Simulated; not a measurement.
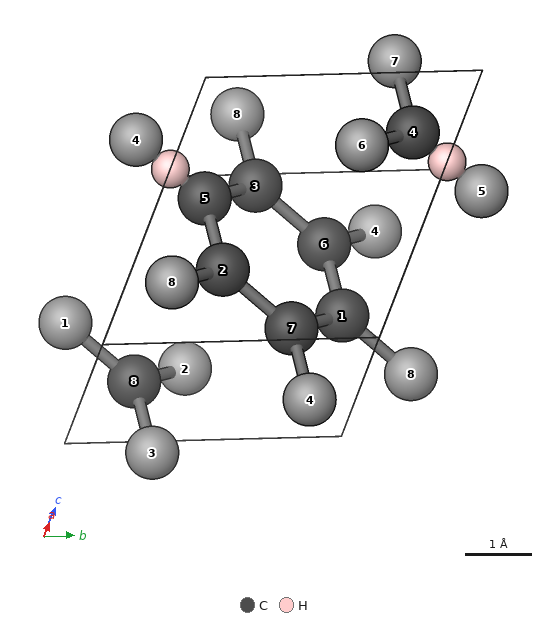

Figure 1. The structure (ball-and-stick view of the cell of the calculation, seen at an oblique angle; neighbours outside the cell are drawn fainter; atoms are numbered from 1 in the order of the input).

**Single-point calculation of C8H**

- system: C8H (defect cell, 9 atoms in the cell)
- method: DFT PBE+D3(BJ), scalar-relativistic, plane waves, PAW, PAW set soft_1, no spin polarisation

The structure derives from an entry of the Crystallography Open Database. Figures and captions count atoms from 1; the log counts them from 0 in places.

**Output**
```
Engine: dft, aarch64-unknown-linux-gnu
Pseudopotentials: kind: paw
Pseudopotential: C, paw, valence charge 4, recommended cutoff 420 eV (normal), [file]
Pseudopotential: H, paw, valence charge 1, recommended cutoff 420 eV (normal), [file]
Functional definition: PBE
  parameter kappa = 0.804
  parameter beta = 0.06672455060314922
  exchange = pbe_x(kappa = kappa, mu = beta*pi^2/3)
  correlation = pbe_c(beta = beta)
Crystal: 9 atoms, lattice volume = 70.684 Å³
Basis set: ecut = 420 eV, 1385 PW (Γ), exchange–correlation on 60×60×60 points (8 copies of the dense FFT grid, shifted against one another)
Bands: 26, of which v1, the nominal top of the filled ones, is band 17 counted from 1 (16 counted from 0)
Symmetry: 2 space group operations
Space group: Cm (ITA 8), of the structure as read, at distance tolerance 4.1e-5 Å
k-points: 68 of 216 (time reversal used)
Non-local potential: C, projectors of the file, l = 0: 2, l = 1: 2, l = 2: 1
Non-local potential: H, projectors of the file, l = 0: 2, l = 1: 1
PAW form: soft (Blöchl's): semilocal exchange-correlation on the pseudo side does not see the compensation charge
PAW one-centre angular grid: C, 110 points (default); XC on 64 Gauss nodes
PAW one-centre angular grid: H, 110 points (default); XC on 64 Gauss nodes
Initial density: superposition of atomic densities (chi_scale 0.1, normalization cell, long waves kept (reshape's long-wave potential 0.03 eV rms))
Initial wavefunctions: pseudopotential atomic-orbital guess
Functional: x = pbe(κ = 0.804, μ = 0.2195149727645171), c = pbe(β = 0.06672455060314922)
SCF iter   1: F=—  HF=-2012.595614 eV  |F-HF|=—  |Δ(HF+E_count)|=         —  Δρ=1.61e-1  dr2=1.44e1  ethr=3.10e-3  ⟨swp⟩=5.2  Hψ=8575  notcnv=0  defer=14
preconditioner: auto → Kerker (q_TF=auto, 2.403 Å⁻¹)  [metal: Δε(μ)=0.020 eV  Ē_g=16.237 eV  σ=0.050 eV  W_gap=0.22  n_scr=14 (ndim 8)  ℏωp=24.6 eV  f_vac=0.000  D(μ)=1.21/eV (n_scr^D=6)]
SCF iter   2: F=—  HF=-2008.975581 eV  |F-HF|=—  |Δ(HF+E_count)|=    3.62e0  Δρ=8.84e-2  dr2=4.90e0  ethr=3.10e-3  ⟨swp⟩=3.0  Hψ=4171  notcnv=0  defer=177
SCF iter   3: F=—  HF=-2006.879776 eV  |F-HF|=—  |Δ(HF+E_count)|=    2.10e0  Δρ=1.39e-2  dr2=2.19e-1  ethr=3.10e-3  ⟨swp⟩=3.3  Hψ=3831  notcnv=0  defer=175
SCF iter   4: F=—  HF=-2006.868484 eV  |F-HF|=—  |Δ(HF+E_count)|=   1.13e-2  Δρ=6.38e-3  dr2=4.24e-2  ethr=6.63e-4  ⟨swp⟩=3.2  Hψ=3590  notcnv=0  defer=200
SCF iter   5: F=—  HF=-2006.883128 eV  |F-HF|=—  |Δ(HF+E_count)|=   1.46e-2  Δρ=1.60e-3  dr2=2.40e-3  ethr=1.29e-4  ⟨swp⟩=2.6  Hψ=2867  notcnv=0  defer=200
SCF iter   6: F=—  HF=-2006.885449 eV  |F-HF|=—  |Δ(HF+E_count)|=   2.32e-3  Δρ=4.37e-4  dr2=1.14e-4  ethr=7.26e-6  ⟨swp⟩=2.0  Hψ=2909  notcnv=0  defer=200
SCF iter   7: F=—  HF=-2006.885569 eV  |F-HF|=—  |Δ(HF+E_count)|=   1.20e-4  Δρ=1.06e-4  dr2=6.07e-6  ethr=3.45e-7  ⟨swp⟩=2.0  Hψ=2629  notcnv=0  defer=200
SCF iter   8: F=—  HF=-2006.885562 eV  |F-HF|=—  |Δ(HF+E_count)|=   6.54e-6  Δρ=2.36e-5  dr2=3.77e-7  ethr=1.84e-8  ⟨swp⟩=2.0  Hψ=2721  notcnv=0  defer=200
SCF iter   9: F=-2006.885563 eV  HF=-2006.885563 eV  |F-HF|=1.95e-9  |Δ(HF+E_count)|=   3.64e-7  Δρ=1.05e-5  dr2=8.16e-8  ethr=3.03e-10  ⟨swp⟩=17.1  Hψ=14934  notcnv=0
SCF 1 converged in 9 iterations: F = -2006.885563 eV  dr2 = 8.16e-8
  greatest PAW one-centre occupation: 0.747 electrons in one spin orbital (limit 2), on the H atom at site 8 (counted from 0), in its partial waves of l = 0
SCF converged after 9 iterations
Free energy (F): -2006.885563 eV
Harris-Foulkes:  -2006.885563 eV  (|F-HF|=1.95e-9)
Internal energy: -2006.882936 eV  (E = F + TS)
E sigma→0 (E₀):  -2006.884250 eV
Entropy (-TS):   -0.002626 eV (-0.292 meV/atom)
Fermi energy:    8.448194 eV
--- Per-component energies (eV) ---
  E_band       = -87.761707
  E_kinetic    = 750.785375
  E_local      = -1283.193263  (includes V_loc(G=0)·N_el)
  E_nonlocal   = 194.256843
  E_hartree    = 399.717721
  E_xc         = -389.231256
  E_vxc        = -480.234078  (∫ρ·V_xc dr)
  E_paw        = -805.777764  (= ΣΔE_a)
  E_vpaw       = -68.809226  (= ΣTr[D̂ρ^β])
  E_aug_tail   = -0.002668  (compensation charges beyond the density's cutoff)
  E_ewald      = -872.149609
  E_disp       = -1.288315  (pairwise vdW)
  E_smearing   = -0.002626  (= −TS)
  E_closure    = -0.000000  (closes the sum)
  Σ components = -2006.885563   (vs F -2006.885563, Δ=0.00e0)
--- Forces (eV/Å), atoms counted from 1 ---
  atom   1  C      0.14772250     0.08528763     0.07134579
  atom   2  C     -0.40751172     0.96789708     0.08702974
  atom   3  C      0.63446760    -0.83686404     0.08702974
  atom   4  C    -37.32150841   -21.54758293     0.03193676
  atom   5  C     37.32221574    21.54799130    -0.11264725
  atom   6  C     -0.63457361     0.83683810    -0.08652956
  atom   7  C      0.40743625    -0.96797592    -0.08652956
  atom   8  C     -0.14765354    -0.08524781    -0.07154309
  atom   9  H     -0.00076042    -0.00043903     0.07990636
  max |Σ_I F_I| component: 1.66e-4 eV/Å
--- Stress (GPa, compression-positive) ---
       99.546668      54.058154       0.265432
       54.058154      37.125688       0.153247
        0.265432       0.153247      -0.558732
  P = ⅓ Tr σ = 45.3712 GPa (453.712 kbar)
--- Band table (eV; the first three rows and the last of 68) ---
  k-point 0: bands = ["-18.3254", "-11.2494", "-7.2859", "-7.0671", "-6.6257", "-6.3788", "-6.0202", "-1.5850", "0.0636", "0.2846", "0.4979", "3.2798", "3.6632", "3.8977", "4.2851", "4.5697", "8.1657", "8.2618", "8.4759", "11.3436", "13.0624", "13.2712", "14.0660", "15.1505", "15.2405", "18.1215"]
  k-point 1: bands = ["-18.3137", "-11.2051", "-8.0877", "-7.6067", "-6.6165", "-5.6301", "-4.6954", "-1.6889", "-0.1553", "0.1623", "0.3493", "2.8914", "3.2216", "3.3812", "4.0820", "4.2060", "8.4954", "8.7792", "9.4631", "11.6725", "13.2142", "13.8060", "14.8467", "15.2728", "15.8991", "17.5616"]
  k-point 2: bands = ["-18.2905", "-11.0633", "-9.1244", "-7.9976", "-6.1884", "-4.5206", "-2.8173", "-2.0667", "-1.1523", "0.2249", "0.4420", "1.5521", "2.3562", "2.6025", "3.7119", "3.7853", "9.3264", "9.6369", "11.5290", "12.6371", "13.3836", "15.2028", "15.5819", "16.0493", "16.5318", "16.7636"]
  k-point 67: bands = ["-18.2947", "-11.0247", "-7.3918", "-7.1753", "-6.7047", "-6.4745", "-6.1042", "-1.6935", "-1.5983", "0.3339", "0.5498", "3.2792", "3.8813", "4.1720", "4.9665", "5.2752", "8.8184", "8.8829", "9.1917", "13.2968", "13.4852", "14.4029", "15.2525", "15.2852", "17.5674", "18.0602"]
```

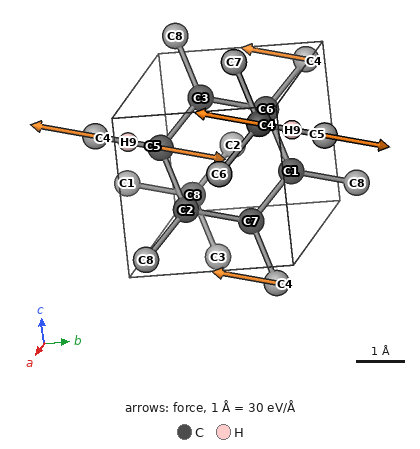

Figure 2. Forces on the atoms as orange arrows (ball-and-stick view of the cell of the calculation, seen slightly off an axis; neighbours outside the cell are drawn fainter; atoms are numbered from 1 in the order of the input); the smallest are left out. The largest act on C4, C5 (43.10 eV/Å). The geometry is not a stationary point of this energy.

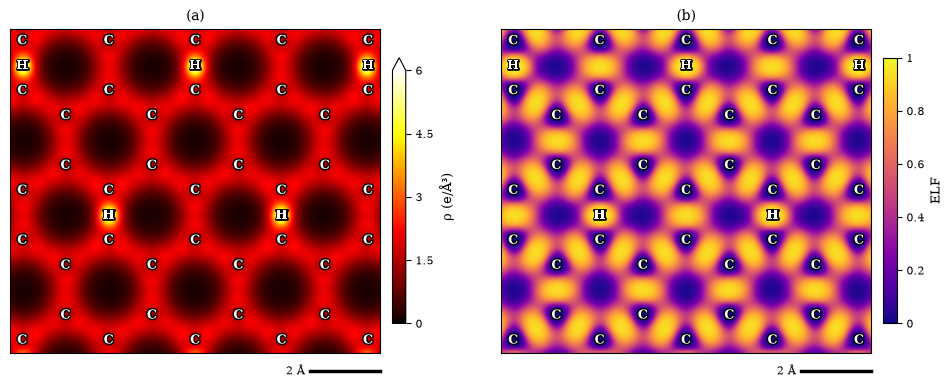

Figure 3. (a) valence electron density; (b) ELF on the (111) plane of the calculation cell. C–H (0.71 Å): the density is about 2.9 e/Å³ at the midpoint; the ELF climbs to about 0.95 towards the hydrogen, as it does in any bond to H. C–C (1.42 Å): the density is about 2 e/Å³ at the midpoint, a local maximum along the line; the ELF peaks at about 0.95 between the atoms, which marks a shared electron pair. Away from the nuclei the density in this plane falls to 0.14 e/Å³ at its lowest. The fields are those of the smooth PAW valence density.

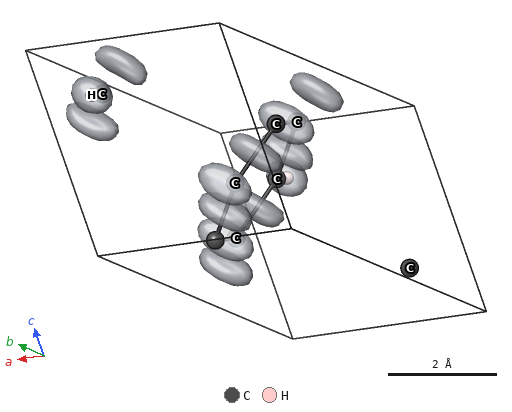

Figure 4. Isosurface of the electron localisation function at 0.85 (grey), seen at an oblique angle. Only the valence region is drawn (cores and ρ < 0.01 e/Å³ removed). Sticks mark near contacts. The outline is the calculation cell. The ELF exceeds this value in eleven regions between bonded C–C atoms (shared pairs) and one joined region spread over several atoms (C, H), counted in one cell of 9 atoms.  Values along the shortest contacts: C–H (0.71 Å): the ELF climbs to about 0.95 towards the hydrogen. C–C (1.42 Å): the ELF peaks at about 0.95 between the atoms (localised, shared-pair bonding).

This output came from the following input.

**Input file**
```yaml
crystal:
  lattice:
    - [-2.4649574482, 1.4231438463, -3.3582191041]
    - [2.4649574482, 1.4231438463, -3.3582191041]
    - [0.0, -2.8462876925, -3.3582191041]
  atoms:
    - { symbol: C, position: [0.3333933113, 0.8333933113, 0.3333933113] }
    - { symbol: C, position: [0.8333933113, 0.3333933113, 0.3333933113] }
    - { symbol: C, position: [0.3333933113, 0.3333933113, 0.8333933113] }
    - { symbol: C, position: [0.8333933113, 0.8333933113, 0.8333933113] }
    - { symbol: C, position: [0.6666066887, 0.1666066887, 0.6666066887] }
    - { symbol: C, position: [0.1666066887, 0.6666066887, 0.6666066887] }
    - { symbol: C, position: [0.6666066887, 0.6666066887, 0.1666066887] }
    - { symbol: C, position: [0.1666066887, 0.1666066887, 0.1666066887] }
    - { symbol: H, position: [0.749940022, -5.9978e-05, 0.749940022] }
basis:
  ecutwfc: 420
kpoints:
  mp_grid: { grid: [6, 6, 6] }
hamiltonian:
  xc: pbe
  pseudopotentials: { kind: paw, paw: { folder: soft_1 } }
  dispersion: d3bj
scf:
  occupations: { method: gaussian, width: 0.05 }
output:
  forces: true
  stress: true
  eigenvalues: true
  write_density: true
  write_potential: true
  elf: true
  volumetric_format: npy
```

Run as:
```bash
dft run input.yaml --threads 4 --pin off --max-ram 8192MiB --backend cpu --events-out ev --progress --plain --runs-dir out
```

**Results in brief**

```tsv
quantity	value
outcome	converged
electrons treated	33
free energy	−2006.8856 eV
Fermi energy	8.448 eV
gap on the k-point mesh	none (metallic)
pressure	45.37 GPa
largest force (length of the vector)	43.096 eV/Å
hardware	4 threads of Arm Neoverse V1, 24 GiB of memory available, shared host
wall time	5.5 s (CPU time 21 s)
peak memory	0.38 GiB
```
